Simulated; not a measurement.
# Heat capacity of KBr from its phonons

KBr (space group Fm3̄m, No. 225), with a = 6.372 Å. The phonons behind the curve were computed with LDA from displaced atoms in supercells that cover a 6 × 6 × 6 mesh of wavevectors (a plane-wave cutoff of 420 eV and 6 × 6 × 6 k-points for the unit cell), at the computed lattice constants.

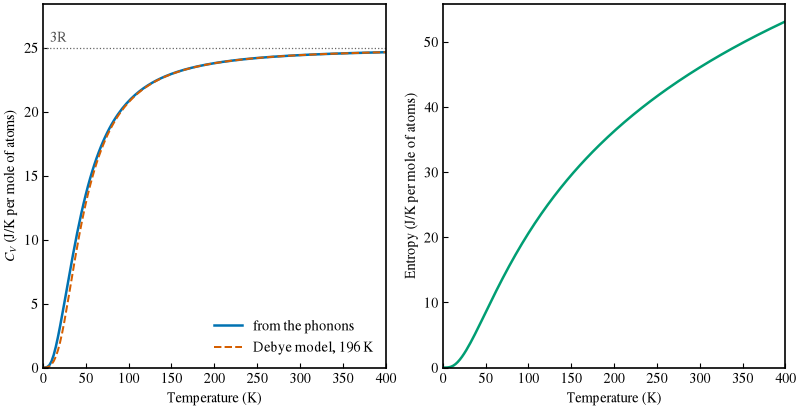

At 300 K the heat capacity is 24.4 J/K per mole of atoms, 98 % of the classical 3R = 24.9. Half of 3R is reached at 46 K and 90 % at 133 K. The highest phonon frequency is 172 cm⁻¹, which corresponds to 248 K: far below that temperature the stiffest modes are hardly excited. The dashed line is a Debye model with 196 K, taken from the second moment of the spectrum. It departs most near 28 K, where it is 1.5 J/K lower than the sum over the computed modes. The vibrational entropy at 300 K is 46.0 J/K per mole of atoms. All of this is harmonic, at constant volume.

Measured cost: 19 min on 16 threads of Arm Neoverse N1, shared host (finite-displacement phonons and thermal conductivity, LDA, KBr, 2 atoms in the unit cell, k-mesh 6×6×6, cutoff 420 eV, q-mesh 6×6×6, third-order supercell 3×3×3, dense mesh 17×17×17).
